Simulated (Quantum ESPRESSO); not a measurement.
# Magnetic state of GeRh from several starts

Wanted: the moments of GeRh and the energy of each order that was tried.

Method: PBE; plane waves with GBRV 1.5 PBE potentials, no spin-orbit coupling, in Quantum ESPRESSO 7.5.

**1. The structure**

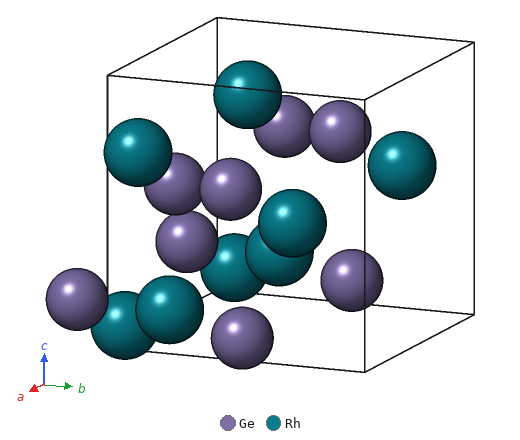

The cell as given, slightly off an axis (germanium purple, rhodium blue). 2×1×1 cells are drawn.

The cell comes from Materials Project 2023-11-01, a database of computed structures, and need not be the stable phase.

**2. Run 1 (ferro ++++)**

The signs are those of the starting moments on the seeded atoms, the atoms that are given a moment.

File pw.in:

```
&CONTROL
  calculation = 'scf'
  prefix = 'pwscf'
  outdir = './tmp'
  pseudo_dir = './pseudo'
  disk_io = 'nowf'
/
&SYSTEM
  ibrav = 0
  celldm(1) = 8
  nat = 8
  ntyp = 2
  ecutwfc = 40
  ecutrho = 280
  nbnd = 74
  occupations = 'smearing'
  smearing = 'fd'
  degauss = 0.00367493
  nspin = 2
  starting_magnetization(1) = 0
  starting_magnetization(2) = 0.0667
/
&ELECTRONS
  conv_thr = 1.6d-08
  electron_maxstep = 150
  mixing_beta = 0.3
/
ATOMIC_SPECIES
Ge     72.6300 ge_pbe_v1.4.uspp.F.UPF
Rh    102.9055 rh_pbe_v1.4.uspp.F.UPF
CELL_PARAMETERS alat
   1.1594388724772    0.0000000000000    0.0000000000000
   0.0000000000000    1.1594388724772    0.0000000000000
   0.0000000000000    0.0000000000000    1.1594388724772
ATOMIC_POSITIONS crystal
Ge      0.1662818700    0.3337181300    0.6662818700
Ge      0.3337181300    0.6662818700    0.1662818700
Ge      0.6662818700    0.1662818700    0.3337181300
Ge      0.8337181300    0.8337181300    0.8337181300
Rh      0.8822094400    0.6177905600    0.3822094400
Rh      0.6177905600    0.3822094400    0.8822094400
Rh      0.3822094400    0.8822094400    0.6177905600
Rh      0.1177905600    0.1177905600    0.1177905600
K_POINTS automatic
6 6 6 0 0 0
```

On the command line:

```console
$ OMP_NUM_THREADS=1 mpirun -n 4 pw.x -nk 4 -in pw.in > pw.out
```

Output:

```text
Program PWSCF v.7.5 starts

     Message from routine setup:
     using ibrav=0 with symmetry is DISCOURAGED, use correct ibrav instead

     K-points division:     npool     =       4
     Subspace diagonalization in iterative solution of the eigenvalue problem:

     G-vector sticks info
     --------------------
     sticks:   dense  smooth     PW     G-vecs:    dense   smooth      PW
     Sum        1917    1093    333                63077    27201    4457

     Using Slab Decomposition

     bravais-lattice index     =            0
     lattice parameter (alat)  =       8.0000  a.u.
     unit-cell volume          =     798.0196 (a.u.)^3
     number of atoms/cell      =            8
     number of atomic types    =            2
     number of electrons       =       116.00
     number of Kohn-Sham states=           74
     kinetic-energy cutoff     =      40.0000  Ry
     charge density cutoff     =     280.0000  Ry
     scf convergence threshold =      1.6E-08
     mixing beta               =       0.3000
     number of iterations used =            8  plain     mixing
     Exchange-correlation=  SLA  PW   PBX  PBC
                           (   1   4   3   4   0   0   0)

     celldm(1)=   8.000000  celldm(2)=   0.000000  celldm(3)=   0.000000
     celldm(4)=   0.000000  celldm(5)=   0.000000  celldm(6)=   0.000000

     crystal axes: (cart. coord. in units of alat)
               a(1) = (   1.159439   0.000000   0.000000 )
               a(2) = (   0.000000   1.159439   0.000000 )
               a(3) = (   0.000000   0.000000   1.159439 )

     reciprocal axes: (cart. coord. in units 2 pi/alat)
               b(1) = (  0.862486  0.000000  0.000000 )
               b(2) = (  0.000000  0.862486  0.000000 )
               b(3) = (  0.000000  0.000000  0.862486 )

     PseudoPot. # 1 for Ge read from file:
     ge_pbe_v1.4.uspp.F.UPF
     Pseudo is Ultrasoft + core correction, Zval = 14.0
     Generated by new atomic code, or converted to UPF format
     Using radial grid of  873 points,  6 beta functions with:
                l(1) =   0
                l(2) =   0
                l(3) =   1
                l(4) =   1
                l(5) =   2
                l(6) =   2
     Q(r) pseudized with  8 coefficients,  rinner =    1.400   1.400   1.400
                                                       1.400   1.400

     PseudoPot. # 2 for Rh read from file:
     rh_pbe_v1.4.uspp.F.UPF
     Pseudo is Ultrasoft + core correction, Zval = 15.0
     Generated by new atomic code, or converted to UPF format
     Using radial grid of  969 points,  7 beta functions with:
                l(1) =   0
                l(2) =   0
                l(3) =   1
                l(4) =   1
                l(5) =   2
                l(6) =   2
                l(7) =   2
     Q(r) pseudized with  8 coefficients,  rinner =    1.200   1.200   1.200
                                                       1.200   1.200

     atomic species   valence    mass     pseudopotential
     Ge               14.00    72.63000     Ge( 1.00)
     Rh               15.00   102.90550     Rh( 1.00)

     Starting magnetic structure
     atomic species   magnetization
     Ge              0.000
     Rh              0.067

     12 Sym. Ops. (no inversion) found ( 9 have fractional translation)

   Cartesian axes

     site n.     atom                  positions (alat units)
         1        Ge     tau(   1) = (   0.1927937   0.3869258   0.7725131  )
         2        Ge     tau(   2) = (   0.3869258   0.7725131   0.1927937  )
         3        Ge     tau(   3) = (   0.7725131   0.1927937   0.3869258  )
         4        Ge     tau(   4) = (   0.9666452   0.9666452   0.9666452  )
         5        Rh     tau(   5) = (   1.0228679   0.7162904   0.4431485  )
         6        Rh     tau(   6) = (   0.7162904   0.4431485   1.0228679  )
         7        Rh     tau(   7) = (   0.4431485   1.0228679   0.7162904  )
         8        Rh     tau(   8) = (   0.1365710   0.1365710   0.1365710  )

     number of k points=    24  Fermi-Dirac smearing, width (Ry)=  0.0037
                       cart. coord. in units 2pi/alat
        k(    1) = (   0.0000000   0.0000000   0.0000000), wk =   0.0046296
        k(    2) = (   0.0000000   0.0000000   0.1437477), wk =   0.0277778
        k(    3) = (   0.0000000   0.0000000   0.2874954), wk =   0.0277778
        k(    4) = (   0.0000000   0.0000000  -0.4312431), wk =   0.0138889
        k(    5) = (   0.0000000   0.1437477   0.1437477), wk =   0.0555556
        [... 19 further k-points ...]

     Dense  grid:    63077 G-vectors     FFT dimensions: (  50,  50,  50)

     Smooth grid:    27201 G-vectors     FFT dimensions: (  40,  40,  40)

     Generating pointlists ...
     new r_m :   0.2353 (alat units)  1.8826 (a.u.) for type    1
     new r_m :   0.2353 (alat units)  1.8826 (a.u.) for type    2

     Initial potential from superposition of free atoms

     starting charge     113.9961, renormalised to     116.0000

     negative rho (up, down):  1.235E-01 1.079E-01
     Starting wfcs are   84 randomized atomic wfcs

     Self-consistent Calculation

     iteration #  1     ecut=    40.00 Ry     beta= 0.30
     Davidson diagonalization with overlap
     ethr =  1.00E-02,  avg # of iterations =  3.4

     Threshold (ethr) on eigenvalues was too large:
     Diagonalizing with lowered threshold

     Davidson diagonalization with overlap
     ethr =  9.41E-04,  avg # of iterations =  1.0

     negative rho (up, down):  1.219E-01 1.117E-01

     total energy              =   -1539.66764616 Ry
     estimated scf accuracy    <       1.11273006 Ry

     total magnetization       =     0.41 Bohr mag/cell
     absolute magnetization    =     0.98 Bohr mag/cell

     iteration #  2     ecut=    40.00 Ry     beta= 0.30
     Davidson diagonalization with overlap
     ethr =  9.59E-04,  avg # of iterations =  1.5

     negative rho (up, down):  1.201E-01 1.147E-01

     total energy              =   -1539.66903802 Ry
     estimated scf accuracy    <       0.22967358 Ry

     total magnetization       =     0.25 Bohr mag/cell
     absolute magnetization    =     0.74 Bohr mag/cell

     iteration #  3     ecut=    40.00 Ry     beta= 0.30
     Davidson diagonalization with overlap
     ethr =  1.98E-04,  avg # of iterations =  2.5

     negative rho (up, down):  1.192E-01 1.168E-01

     total energy              =   -1539.69095019 Ry
     estimated scf accuracy    <       0.04038114 Ry

     total magnetization       =     0.15 Bohr mag/cell
     absolute magnetization    =     0.55 Bohr mag/cell

     [... further iterations left out ...]

     iteration #  8     ecut=    40.00 Ry     beta= 0.30
     Davidson diagonalization with overlap
     ethr =  1.90E-08,  avg # of iterations =  1.7

     negative rho (up, down):  1.186E-01 1.187E-01

     total energy              =   -1539.70016616 Ry
     estimated scf accuracy    <       0.00000120 Ry

     total magnetization       =     0.00 Bohr mag/cell
     absolute magnetization    =     0.01 Bohr mag/cell

     iteration #  9     ecut=    40.00 Ry     beta= 0.30
     Davidson diagonalization with overlap
     ethr =  1.04E-09,  avg # of iterations =  2.3

     negative rho (up, down):  1.186E-01 1.186E-01

     total energy              =   -1539.70016678 Ry
     estimated scf accuracy    <       0.00000023 Ry

     total magnetization       =     0.00 Bohr mag/cell
     absolute magnetization    =     0.00 Bohr mag/cell

     iteration # 10     ecut=    40.00 Ry     beta= 0.30
     Davidson diagonalization with overlap
     ethr =  1.96E-10,  avg # of iterations =  2.4

     negative rho (up, down):  1.186E-01 1.186E-01

     total energy              =   -1539.70016703 Ry
     estimated scf accuracy    <       0.00000003 Ry

     total magnetization       =    -0.00 Bohr mag/cell
     absolute magnetization    =     0.00 Bohr mag/cell

     iteration # 11     ecut=    40.00 Ry     beta= 0.30
     Davidson diagonalization with overlap
     ethr =  2.22E-11,  avg # of iterations =  2.0

     negative rho (up, down):  1.186E-01 1.186E-01

     Magnetic moment per site  (integrated on atomic sphere of radius R)
     atom   1 (R=0.235)  charge= 11.7285  magn= -0.0000
     atom   2 (R=0.235)  charge= 11.7285  magn= -0.0000
     atom   3 (R=0.235)  charge= 11.7285  magn= -0.0000
     atom   4 (R=0.235)  charge= 11.7285  magn= -0.0000
     atom   5 (R=0.235)  charge= 12.4565  magn=  0.0001
     atom   6 (R=0.235)  charge= 12.4565  magn=  0.0001
     atom   7 (R=0.235)  charge= 12.4565  magn=  0.0001
     atom   8 (R=0.235)  charge= 12.4565  magn=  0.0001

     End of self-consistent calculation

     [... lines left out ...]
     the Fermi energy is    17.2534 ev

!    total energy              =   -1539.70016707 Ry
     estimated scf accuracy    <          6.0E-09 Ry
     smearing contrib. (-TS)   =      -0.00079500 Ry
     internal energy E=F+TS    =   -1539.69937208 Ry

     The total energy is F=E-TS. E is the sum of the following terms:
     one-electron contribution =    -530.80374301 Ry
     hartree contribution      =     381.02652318 Ry
     xc contribution           =    -353.87407141 Ry
     ewald contribution        =   -1036.04808084 Ry

     total magnetization       =     0.00 Bohr mag/cell
     absolute magnetization    =     0.00 Bohr mag/cell

     convergence has been achieved in  11 iterations

=------------------------------------------------------------------------------=
   JOB DONE.
=------------------------------------------------------------------------------=
```

Elapsed: 60 s, on 4 MPI ranks of Intel Xeon Platinum 8375C at 2.90GHz (Ice Lake), shared host; peak memory 0.76 GiB.

Spin moment in the atom's sphere by atom:

| atom | spin moment in the atom's sphere (μB) |
| --- | --- |
| Ge1 | 0.0000 |
| Ge2 | 0.0000 |
| Ge3 | 0.0000 |
| Ge4 | 0.0000 |
| Rh5 | 0.0001 |
| Rh6 | 0.0001 |
| Rh7 | 0.0001 |
| Rh8 | 0.0001 |

This step gave:

* smearing term TS: 0.01082 eV
* magnetization: 0 μB
* absolute magnetization: 0 μB
* final state: non-magnetic

**3. Run 2 (antiferro ++−−)**

Changes to pw.in since step 2:

```diff
@@ -11,6 +11,6 @@
   nat = 8
-  ntyp = 2
+  ntyp = 3
   ecutwfc = 40
   ecutrho = 280
-  nbnd = 74
+  nbnd = 72
   occupations = 'smearing'
@@ -21,2 +21,3 @@
   starting_magnetization(2) = 0.0667
+  starting_magnetization(3) = -0.0667
 /
@@ -29,3 +30,4 @@
 Ge     72.6300 ge_pbe_v1.4.uspp.F.UPF
-Rh    102.9055 rh_pbe_v1.4.uspp.F.UPF
+Rh1   102.9055 rh_pbe_v1.4.uspp.F.UPF
+Rh2   102.9055 rh_pbe_v1.4.uspp.F.UPF
 CELL_PARAMETERS alat
@@ -39,6 +41,6 @@
 Ge      0.8337181300    0.8337181300    0.8337181300
-Rh      0.8822094400    0.6177905600    0.3822094400
-Rh      0.6177905600    0.3822094400    0.8822094400
-Rh      0.3822094400    0.8822094400    0.6177905600
-Rh      0.1177905600    0.1177905600    0.1177905600
+Rh1     0.8822094400    0.6177905600    0.3822094400
+Rh1     0.6177905600    0.3822094400    0.8822094400
+Rh2     0.3822094400    0.8822094400    0.6177905600
+Rh2     0.1177905600    0.1177905600    0.1177905600
 K_POINTS automatic
```

Output:

```text
[banner, memory and clock lines left out]
Program PWSCF v.7.5 starts

     Message from routine setup:
     using ibrav=0 with symmetry is DISCOURAGED, use correct ibrav instead

     bravais-lattice index     =            0
     lattice parameter (alat)  =       8.0000  a.u.
     unit-cell volume          =     798.0196 (a.u.)^3
     number of atoms/cell      =            8
     number of atomic types    =            3
     number of electrons       =       116.00
     number of Kohn-Sham states=           72
     kinetic-energy cutoff     =      40.0000  Ry
     charge density cutoff     =     280.0000  Ry
     scf convergence threshold =      1.6E-08
     mixing beta               =       0.3000
     number of iterations used =            8  plain     mixing
     Exchange-correlation=  SLA  PW   PBX  PBC
                           (   1   4   3   4   0   0   0)

     celldm(1)=   8.000000  celldm(2)=   0.000000  celldm(3)=   0.000000
     celldm(4)=   0.000000  celldm(5)=   0.000000  celldm(6)=   0.000000

     crystal axes: (cart. coord. in units of alat)
               a(1) = (   1.159439   0.000000   0.000000 )
               a(2) = (   0.000000   1.159439   0.000000 )
               a(3) = (   0.000000   0.000000   1.159439 )

     reciprocal axes: (cart. coord. in units 2 pi/alat)
               b(1) = (  0.862486  0.000000  0.000000 )
               b(2) = (  0.000000  0.862486  0.000000 )
               b(3) = (  0.000000  0.000000  0.862486 )

     PseudoPot. # 1 for Ge read from file:
     ge_pbe_v1.4.uspp.F.UPF
     Pseudo is Ultrasoft + core correction, Zval = 14.0

     PseudoPot. # 2 for Rh read from file:
     rh_pbe_v1.4.uspp.F.UPF
     Pseudo is Ultrasoft + core correction, Zval = 15.0

     PseudoPot. # 3 for Rh read from file:
     rh_pbe_v1.4.uspp.F.UPF
     Pseudo is Ultrasoft + core correction, Zval = 15.0

     atomic species   valence    mass     pseudopotential
     Ge               14.00    72.63000     Ge( 1.00)
     Rh1              15.00   102.90550     Rh( 1.00)
     Rh2              15.00   102.90550     Rh( 1.00)

     Starting magnetic structure
     atomic species   magnetization
     Ge              0.000
     Rh1             0.067
     Rh2            -0.067

      2 Sym. Ops. (no inversion) found ( 1 have fractional translation)

   Cartesian axes

     site n.     atom                  positions (alat units)
         1        Ge     tau(   1) = (   0.1927937   0.3869258   0.7725131  )
         2        Ge     tau(   2) = (   0.3869258   0.7725131   0.1927937  )
         3        Ge     tau(   3) = (   0.7725131   0.1927937   0.3869258  )
         4        Ge     tau(   4) = (   0.9666452   0.9666452   0.9666452  )
         5        Rh1    tau(   5) = (   1.0228679   0.7162904   0.4431485  )
         6        Rh1    tau(   6) = (   0.7162904   0.4431485   1.0228679  )
         7        Rh2    tau(   7) = (   0.4431485   1.0228679   0.7162904  )
         8        Rh2    tau(   8) = (   0.1365710   0.1365710   0.1365710  )

     number of k points=    80  Fermi-Dirac smearing, width (Ry)=  0.0037
                       cart. coord. in units 2pi/alat
        k(    1) = (   0.0000000   0.0000000   0.0000000), wk =   0.0046296
        k(    2) = (   0.0000000   0.0000000   0.1437477), wk =   0.0092593
        k(    3) = (   0.0000000   0.0000000   0.2874954), wk =   0.0092593
        k(    4) = (   0.0000000   0.0000000  -0.4312431), wk =   0.0046296
        k(    5) = (   0.0000000   0.1437477   0.1437477), wk =   0.0185185
        [... 75 further k-points ...]

     Dense  grid:    63077 G-vectors     FFT dimensions: (  50,  50,  50)

     Smooth grid:    27201 G-vectors     FFT dimensions: (  40,  40,  40)

     Generating pointlists ...
     new r_m :   0.2353 (alat units)  1.8826 (a.u.) for type    1
     new r_m :   0.2353 (alat units)  1.8826 (a.u.) for type    2
     new r_m :   0.2353 (alat units)  1.8826 (a.u.) for type    3

     Initial potential from superposition of free atoms

     starting charge     113.9961, renormalised to     116.0000

     negative rho (up, down):  1.157E-01 1.157E-01
     Starting wfcs are   84 randomized atomic wfcs

     Self-consistent Calculation

     iteration #  1     ecut=    40.00 Ry     beta= 0.30
     Davidson diagonalization with overlap
     ethr =  1.00E-02,  avg # of iterations =  2.7

     Threshold (ethr) on eigenvalues was too large:
     Diagonalizing with lowered threshold

     Davidson diagonalization with overlap
     ethr =  9.31E-04,  avg # of iterations =  1.0

     negative rho (up, down):  1.168E-01 1.168E-01

     total energy              =   -1539.67018797 Ry
     estimated scf accuracy    <       1.10506531 Ry

     total magnetization       =    -0.00 Bohr mag/cell
     absolute magnetization    =     1.17 Bohr mag/cell

     iteration #  2     ecut=    40.00 Ry     beta= 0.30
     Davidson diagonalization with overlap
     ethr =  9.53E-04,  avg # of iterations =  1.5

     negative rho (up, down):  1.175E-01 1.175E-01

     total energy              =   -1539.66819581 Ry
     estimated scf accuracy    <       0.22785295 Ry

     total magnetization       =     0.00 Bohr mag/cell
     absolute magnetization    =     0.89 Bohr mag/cell

     [... further iterations left out ...]

     iteration # 11     ecut=    40.00 Ry     beta= 0.30
     Davidson diagonalization with overlap
     ethr =  1.65E-10,  avg # of iterations =  2.1

     negative rho (up, down):  1.186E-01 1.186E-01

     total energy              =   -1539.70016703 Ry
     estimated scf accuracy    <       0.00000003 Ry

     total magnetization       =     0.00 Bohr mag/cell
     absolute magnetization    =     0.00 Bohr mag/cell

     iteration # 12     ecut=    40.00 Ry     beta= 0.30
     Davidson diagonalization with overlap
     ethr =  2.84E-11,  avg # of iterations =  2.0

     negative rho (up, down):  1.186E-01 1.186E-01

     Magnetic moment per site  (integrated on atomic sphere of radius R)
     atom   1 (R=0.235)  charge= 11.7285  magn=  0.0000
     atom   2 (R=0.235)  charge= 11.7285  magn=  0.0000
     atom   3 (R=0.235)  charge= 11.7285  magn= -0.0000
     atom   4 (R=0.235)  charge= 11.7285  magn= -0.0000
     atom   5 (R=0.235)  charge= 12.4565  magn=  0.0001
     atom   6 (R=0.235)  charge= 12.4565  magn=  0.0001
     atom   7 (R=0.235)  charge= 12.4565  magn= -0.0001
     atom   8 (R=0.235)  charge= 12.4565  magn= -0.0001

     End of self-consistent calculation

     Number of k-points >= 100: set verbosity='high' to print the bands.

     the Fermi energy is    17.2533 ev

!    total energy              =   -1539.70016706 Ry
     estimated scf accuracy    <       0.00000001 Ry
     smearing contrib. (-TS)   =      -0.00079500 Ry
     internal energy E=F+TS    =   -1539.69937206 Ry

     The total energy is F=E-TS. E is the sum of the following terms:
     one-electron contribution =    -530.80378697 Ry
     hartree contribution      =     381.02659948 Ry
     xc contribution           =    -353.87410374 Ry
     ewald contribution        =   -1036.04808084 Ry

     total magnetization       =     0.00 Bohr mag/cell
     absolute magnetization    =     0.00 Bohr mag/cell

     convergence has been achieved in  12 iterations
```

Wall time 3.2 min (4 MPI ranks); peak memory 1.3 GiB.

Spin moment in the atom's sphere by atom:

| atom | spin moment in the atom's sphere (μB) |
| --- | --- |
| Ge1 | 0.0000 |
| Ge2 | 0.0000 |
| Ge3 | 0.0000 |
| Ge4 | 0.0000 |
| Rh5 | 0.0001 |
| Rh6 | 0.0001 |
| Rh7 | -0.0001 |
| Rh8 | -0.0001 |

Read from the output:

```yaml
smearing_term_ts: 0.01082 eV
magnetization: 0 μB
absolute_magnetization: 0 μB
final_state: non-magnetic
```

[end of part 1 of 2]

[Logs and program files are shortened in this print: banners, set-up blocks, solver, clock and traceback lines can be left out without a mark of their own.]

[Logs are printed without paths, hosts, clocks, repeated set-up lines and the standing remarks that a program may print on its own settings, such as how far it seeks lower states.]

[Hosts, paths, dates, database ids (printed as entryN), source tags and the programs' standing remarks are cut or masked in the printed files.]

[Where a cell is said to come from a database of computed structures, the database is the Materials Project.]
